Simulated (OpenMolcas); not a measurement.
# V⁴⁺ among point charges: CASSCF and CASPT2 levels and susceptibility

Aim: the splitting of the states of V⁴⁺ in the field of 2 point charges, its lowest levels with spin-orbit coupling and its magnetic susceptibility.

Method: state-averaged CASSCF and CASPT2, spin-orbit coupling by RASSI with atomic mean-field integrals. Code: OpenMolcas 26.06.

## (1) What is computed

```
Species                           : V⁴⁺ (vanadium, Z = 23, 19 electrons)
Basis                             : ANO-RCC-VDZP [5s4p2d1f], 34 functions
Scalar Hamiltonian                : DKH2, point nucleus
Inactive shells                   : 1s 2s 2p 3s 3p
Active space                      : 1 electron in 5 orbitals (3d)
Some configurations of this space : 3d
Orbitals                          : optimised for each spin and parity, averaged over all roots
```

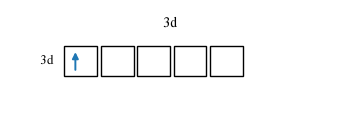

The shells outside the core, filled by Hund's rule for the drawing.

The ion sits among 2 point charges of -1.5 e arranged as a linear pair (D∞h), 2.14 Å from the ion.

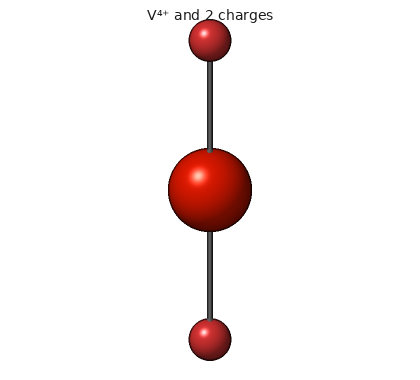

The ion and the point charges (red).

The work runs as a chain of OpenMolcas steps in one folder; each step below is one input file. Labels, J, g values, rates, χT and fits are worked out afterwards by a script from the matrices that RASSI stores. The input lists half of the charges; inversion (Group=XYZ) makes the rest.

## (2) Basis and integrals

The input, a.inp:

```
&GATEWAY
Coord
1

V 0.0 0.0 0.0
Basis=ANO-RCC-VDZP
Group=XYZ
NoMove
AngMom=0.0 0.0 0.0
AMFI
XField
1 Angstrom 0
0.000000 0.000000 2.140000 -1.500000
&SEWARD
```

Launch:

```
$ OMP_NUM_THREADS=1 MOLCAS_MEM=1689 MOLCAS_PROJECT=a pymolcas a.inp > a.log
```

What it wrote:

```text
Basis set label: V.ANO-RCC...5S4P2D1F.

      Electronic valence basis set:
      ------------------
      Associated Effective Charge  23.000000 au
      Associated Actual Charge     23.000000 au
      Nuclear Model: Point charge

      Shell  nPrim  nBasis  Cartesian Spherical Contaminant
         s      21       5        X
         p      15       4        X
         d      10       2                 X
         f       6       1                 X
                  Relativistic Douglas-Kroll-Hess integrals:
                    - DKH order of Hamiltonian: 2
                    - DKH order of Properties : 0
                  Atomic mean-field integrals
```

## (3) Reference wave functions, doublets of even parity, 5 roots

The input, a.inp:

```
&RASSCF
FileOrb=start.orb
Symmetry=1
Spin=2
nActEl=1 0 0
Inactive=3 6
Ras2=5 0
CIRoot=5 5 1
SDav=5
CIMx=300
Iter=120 100
PrWF=0.3
OrbListing=Nothing
MaxOrb=0
>>> COPY $Project.JobIph JOB001
```

start.orb holds the contracted functions of the basis, ordered by shell, or the orbitals of the step before.

What it wrote, cut to the lines that bear on the results:

```text
[...]
      Number of active orbitals                  5
[...]
      Spin quantum number                      0.5
[...]
      Active orbitals                            5   0
[...]
      Number of CSFs                             5
      Number of root(s) required                 5
[...]
      Convergence after  9 iterations
[...]
      Natural orbitals and occupation numbers for root  1
      sym 1:   1.000000   0.000000   0.000000   0.000000  -0.000000
      Natural orbitals and occupation numbers for root  2
      sym 1:  -0.000000   0.000000   0.000000   0.000000   1.000000
      Natural orbitals and occupation numbers for root  3
      sym 1:   0.000000   0.000000   0.000000   1.000000   0.000000
::    RASSCF root number  1 Total energy:   -947.67090859
::    RASSCF root number  2 Total energy:   -947.67090859
::    RASSCF root number  3 Total energy:   -947.64764384
::    RASSCF root number  4 Total energy:   -947.64764384
::    RASSCF root number  5 Total energy:   -947.63433196
```

## (4) State interaction with spin-orbit coupling

The input, a.inp:

```
&RASSI
NrOfJobIphs=1 5
1 2 3 4 5
IphNames
JOB001
EJob
SpinOrbit
DIPRint=1.0
SOCoupling=1000.0
Subsets=2
Property=9
'ANGMOM' 1 'ANGMOM' 2 'ANGMOM' 3 'MLTPL  1' 1 'MLTPL  1' 2 'MLTPL  1' 3
'AMFI' 1 'AMFI' 2 'AMFI' 3
SOProperty=3
'ANGMOM' 1 'ANGMOM' 2 'ANGMOM' 3
```

Launch:

```
$ OMP_NUM_THREADS=1 MOLCAS_MEM=1689 MOLCAS_PROJECT=a pymolcas a.inp > a.log
```

What it wrote, cut to the lines that bear on the results:

```text
SPIN-FREE ENERGIES:
  (Shifted by EMIN (a.u.) =       -947.6709085920)
 SF State       Relative EMIN(au)   Rel lowest level(eV)    D:o, cm**(-1)      L_eff
     1             0.0000000000        0.0000000000              0.0000         2.0
     2             0.0000000000        0.0000000000              0.0000         2.0
     3             0.0232647512        0.6330661307           5106.0227         2.0
     4             0.0232647512        0.6330661307           5106.0227         2.0
     5             0.0365766299        0.9953008049           8027.6424         2.0
     Dipole printing threshold changed to   1.00000000E+00
Eigenvalues of complex Hamiltonian:
   -----------------------------------
  (Shifted by EMIN (a.u.) =       -947.6709085920)
 SO State       Relative EMIN(au)   Rel lowest level(eV)    D:o, cm**(-1)     J-value
     1            -0.0011129583        0.0000000000              0.0000         1.1
     2            -0.0011129583        0.0000000000              0.0000         1.1
     3             0.0010667058        0.0593116798            478.3810         1.2
     4             0.0010667058        0.0593116798            478.3810         1.2
     5             0.0225984341        0.6452198565           5204.0491         1.8
     6             0.0225984341        0.6452198565           5204.0491         1.8
     7             0.0238512262        0.6793100667           5479.0052         1.9
     8             0.0238512262        0.6793100667           5479.0052         1.9
     9             0.0367027245        1.0290171486           8299.5830         2.2
    10             0.0367027245        1.0290171486           8299.5830         2.2
Weights of the five most important spin-orbit-free states for each spin-orbit state.
[...]
```

These steps took 1.6 s in all on 1 thread of Arm Neoverse V1, shared host.

Spin-free states, with their symmetry labels:

```
 state  degeneracy  E (cm-1)  free-ion L (%)
2Delta           2         0         D (100)
   2Pi           2      5106         D (100)
2Sigma           1      8028         D (100)
```

With spin-orbit coupling:

```tsv
E (cm-1)	Degeneracy	2S+1	g
0.0	2	2	0.00 0.00 2.00
478.4	2	2	0.00 0.00 6.00
5204	2	2	0.02 0.44 0.44
5479	2	2	0.00 0.00 4.00
8300	2	2	1.98 2.45 2.45
```

Principal g values are given for doublets only; a zero marks a field direction without first-order Zeeman splitting.

Powder χT (cm³ K/mol): 0.13 at 2 K, 0.13 at 5 K, 0.13 at 10 K, 0.14 at 20 K, 0.16 at 50 K, 0.20 at 100 K, 0.24 at 150 K, 0.29 at 200 K, 0.35 at 250 K, 0.40 at 300 K.

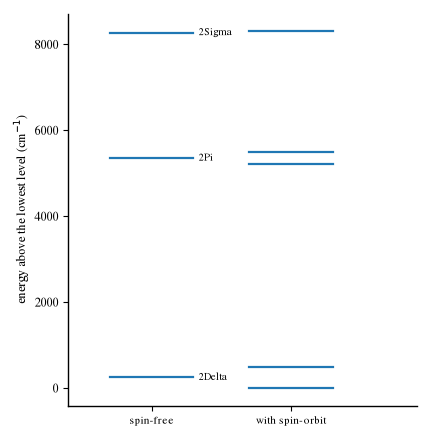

The states in the field without (left) and with (right) spin-orbit coupling.

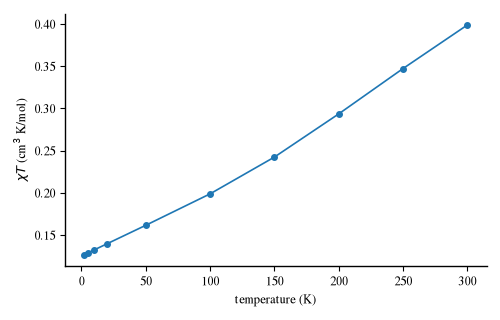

χT against temperature.

## (5) CASPT2: IPEA 0.25, imaginary shift 0.1 (closed shells correlated: 3s 3p)

The input, a.inp:

```
>>> COPY JOB001 $Project.JobIph
&CASPT2
Multistate=5 1 2 3 4 5
NoMult
Frozen=2 3
IPEA=0.25
Imaginary=0.1
MaxIter=60
WThr=0.0 0.3 0.05
PrWF=0.5
NoMix
```

What it wrote:

```text
Orbital specifications:
      -----------------------

      Symmetry species                           1   2
                                                ag  au
      Frozen orbitals                            2   3
      Inactive orbitals                          1   3
      Active orbitals                            5   0
      Secondary orbitals                         7  13
      Deleted orbitals                           0   0
      Number of basis functions                 15  19
Type of calculation                        SS-CASPT2
      Fock operator                              state-specific
      IPEA shift                                 0.25
      Real shift                                 0.00
      Imaginary shift                            0.10
      The input orbitals will be transformed to quasi-canonical
Reference energy:        -947.6709085920
      E2 (Non-variational):      -0.1927999437
      Shift correction:          -0.0000662076
      E2 (Variational):          -0.1928661513
      Total energy:            -947.8637747434
      Residual norm:              0.0000002781
      Reference weight:           0.96647
      Contributions to the CASPT2 correlation energy
      Active & Virtual Only:          0.0000000000
      One Inactive Excited:          -0.0365074132
      Two Inactive Excited:          -0.1562925305
Reference energy:        -947.6709085920
      E2 (Non-variational):      -0.1928064893
      Shift correction:          -0.0000662189
      E2 (Variational):          -0.1928727083
      Total energy:            -947.8637813003
      Residual norm:              0.0000002782
      Reference weight:           0.96646
      Contributions to the CASPT2 correlation energy
      Active & Virtual Only:          0.0000000000
      One Inactive Excited:          -0.0365139588
      Two Inactive Excited:          -0.1562925305
::    CASPT2 Root  1     Total energy:   -947.86377474
::    CASPT2 Root  2     Total energy:   -947.86378130
::    CASPT2 Root  3     Total energy:   -947.84047149
::    CASPT2 Root  4     Total energy:   -947.84047149
::    CASPT2 Root  5     Total energy:   -947.82730539
```

This run took 0.47 s in all on 1 thread of Arm Neoverse V1, shared host.

SS-CASPT2: lowest energy less the reference's lowest, -0.1929 hartree; reference weights 0.966.

Spin-free states, with their symmetry labels:

```
 state  degeneracy  E (cm-1)  free-ion L (%)
2Delta           2         0         D (100)
   2Pi           2      5115         D (100)
2Sigma           1      8005         D (100)
```

With spin-orbit coupling:

```tsv
E (cm-1)	Degeneracy	2S+1	g
0	2	2	0.00 0.00 2.00
480	2	2	0.00 0.00 6.00
5210	2	2	0.02 0.45 0.45
5490	2	2	0.00 0.00 4.00
8280	2	2	1.98 2.45 2.45
```

Powder χT (cm³ K/mol): 0.13 at 2 K, 0.13 at 5 K, 0.13 at 10 K, 0.14 at 20 K, 0.16 at 50 K, 0.20 at 100 K, 0.24 at 150 K, 0.29 at 200 K, 0.35 at 250 K, 0.40 at 300 K.

## (6) The methods side by side

A. CASSCF
B. SS-CASPT2, IPEA 0.25, imaginary shift 0.1 (closed shells correlated: 3s 3p)

```csv
method,ground state,first state of that spin (cm-1),first gap with spin-orbit (cm-1),χT at 300 K
A,2Delta,2Pi 5106,478.4,0.40
B,2Delta,2Pi 5115,478.4,0.40
```

## (7) Summary of results

| quantity | value |
| --- | --- |
| method | SS-CASPT2, IPEA 0.25, imaginary shift 0.1 (closed shells correlated: 3s 3p) |
| spin-free ground state | 2Delta, 2-fold in its orbital part |
| first state of the same spin within the active space | 2Pi at 5120 cm⁻¹ |
| lowest level | 2-fold, g = 0.00, 0.00, 2.00 |
| next level | 478.4 cm⁻¹ |
| χT at 300 K | 0.40 cm³ K/mol |
| effective moment at 300 K | 1.79 μB |

Cost by method:

```
                                              method  time of its own steps  time with the reference
                                           A. CASSCF                  1.6 s                    1.6 s
B. SS-CASPT2, IPEA 0.25, imaginary shift 0.1, +3s 3p                 0.47 s                      2 s
```

Times are of one thread on a shared host.

**Reading.** The spin-free ground state (2Delta) comes to 100 % from free-ion D terms and keeps the highest spin of the shell. χT at 300 K is 0.40, against 0.38 cm³ K/mol for the spin alone; near agreement at one temperature doesn't show that the orbital moment is quenched. The field of point charges can differ much from that of real complexes. Point charges carry no covalency, so the field is a model and not that of real ligands.
